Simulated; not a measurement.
# Neighbours in ZnCr₂S₄, shell by shell

Kalininite (ZnCr₂S₄) (space group Fd3̄m, No. 227); a = 9.880 Å. The picture shows the structure after relaxing cell and atoms with PBEsol.

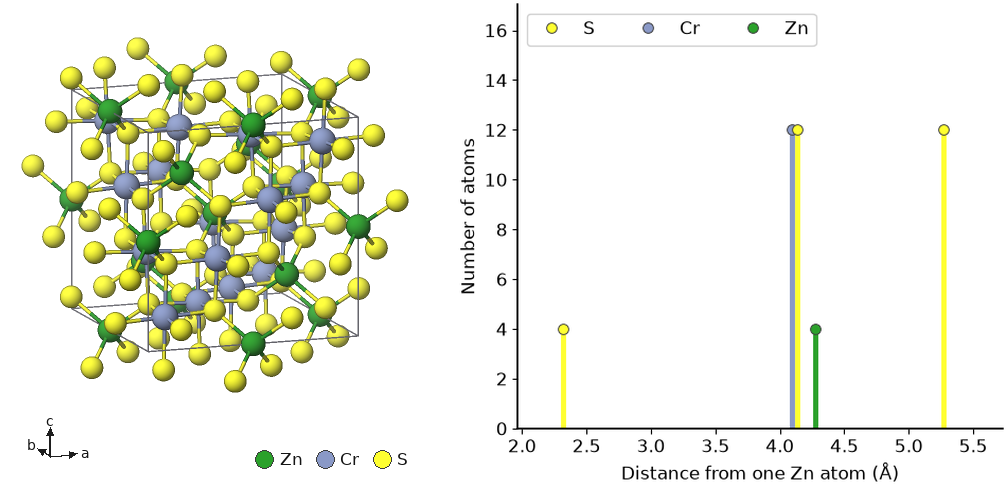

Counting outward from one Zn, the atoms come in shells: 4 S at 2.31 Å, 12 Cr at 4.10 Å, 12 S at 4.13 Å and 4 Zn at 4.28 Å. A pair distribution function has its peaks at these distances, each broadened by the atoms' motion. The nearest other Zn atoms lie 4.28 Å away, 1.85 times as far as the first shell.

| distance (Å) | element | atoms |
| --- | --- | --- |
| 2.315 | S | 4 |
| 4.096 | Cr | 12 |
| 4.130 | S | 12 |
| 4.278 | Zn | 4 |
| 5.268 | S | 12 |

Run time: 46 s on 4 threads of Arm Neoverse V2, shared host (cell relaxation, PBEsol, spin-polarised, ZnCr2S4, 14 atoms, k-mesh 4×4×4, cutoff 420 eV).
